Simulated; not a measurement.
# A wrong correction and its price: V_Br in LiBr

A Br vacancy (V_Br) in LiBr (Fm3̄m), in a supercell of 54 atoms. The total energies were computed with PBE. The same total energies are turned into formation energies twice: with the image charges screened by the host's static dielectric constant, and with no image correction.

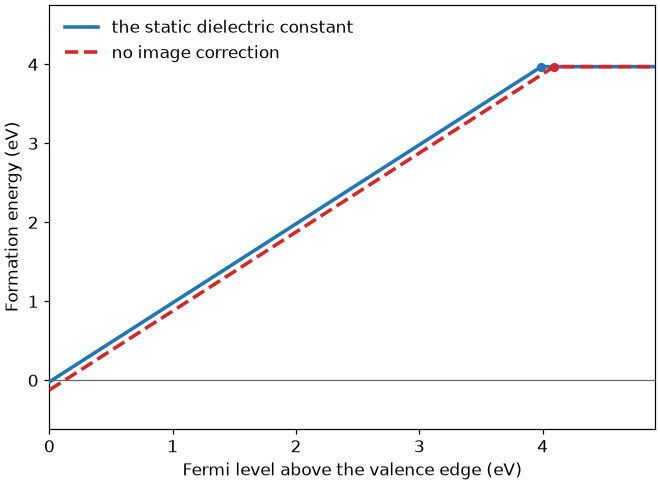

| charge state | static dielectric constant (eV) | no image correction (eV) | difference (eV) |
| --- | --- | --- | --- |
| +1 | −0.02 | −0.12 | −0.10 |
| 0 | 3.97 | 3.97 | 0.00 |

A very large dielectric constant was given, which removes the image correction; the state +1 shifts down by 0.10 eV, while the neutral one stays. ε(+1/0) moves from 3.99 to 4.09 eV above the valence edge. Energies are for the Fermi level at the valence edge, with pure elements as references.

Measured cost of this study's runs, whether or not they are used above, all on 4 threads of AMD EPYC 9R45 (Zen 5), shared host:

| run | level | formula | atoms | charge | k-mesh | cutoff | runs | wall time |
| --- | --- | --- | --- | --- | --- | --- | --- | --- |
| relaxation of atoms | PBE, spin-polarised | Li27Br26 | 53 | 0 | 1×1×1 | 420 eV | 1 | 15 s |
| relaxation of atoms | PBE | Li27Br26 | 53 | +1 | 1×1×1 | 420 eV | 1 | 5.5 s |
| SCF | PBE | LiBr | 54 | 0 | 1×1×1 to 2×2×2 | 420 eV | 2 | 2.5 to 4.1 s each |
| SCF and bands | PBE | LiBr | 2 | 0 | 9×9×9 | 420 eV | 3 | 0.32 s each |
| SCF and fields at the nuclei, from a saved state | PBE, spin-polarised | Li27Br26 | 53 | 0 | 2×2×2 | 420 eV | 1 | 36 s |
| SCF, from a saved state | PBE | Li27Br26 | 53 | +1 | 1×1×1 to 2×2×2 | 420 eV | 10 | 1.1 to 16 s each |
| SCF, from a saved state | PBE, spin-polarised | Li27Br26 | 53 | 0 | 1×1×1 to 2×2×2 | 420 eV to 820 eV | 34 | 1.5 to 28 s each |
| place-levels (post-processing) | PBE | Li27Br26 | 53 | 0 | – | – | 1 | 0.16 s |
| SCF | PBE, spin-polarised | Li27Br26 | 53 | 0 | 1×1×1 | 820 eV | 1 | 16 s |
| SCF and states at listed k-points, from a saved state | PBE | LiBr | 2 | 0 | 9×9×9 | 420 eV | 1 | 0.18 s |
| phonons of some atoms, from a saved state | PBE, spin-polarised | Li27Br26 | 53 | 0 | 1×1×1 | 420 eV | 2 | 2.6 to 2.7 min each |
| relaxation of atoms, from a saved state | PBE, spin-polarised | Li27Br26 | 53 | 0 | 1×1×1 | 420 eV | 1 | 14 s |
| SCF and states at listed k-points, from a saved state | PBE, spin-polarised | Li27Br26 | 53 | 0 | 1×1×1 | 420 eV | 1 | 2.1 min |
| place-levels (post-processing) (altered settings) | PBE | Li27Br26 | 53 | 0 | – | – | 1 | 0.16 s |

Each time is that of one step. Some steps read the files of earlier runs, which need not all be listed here.
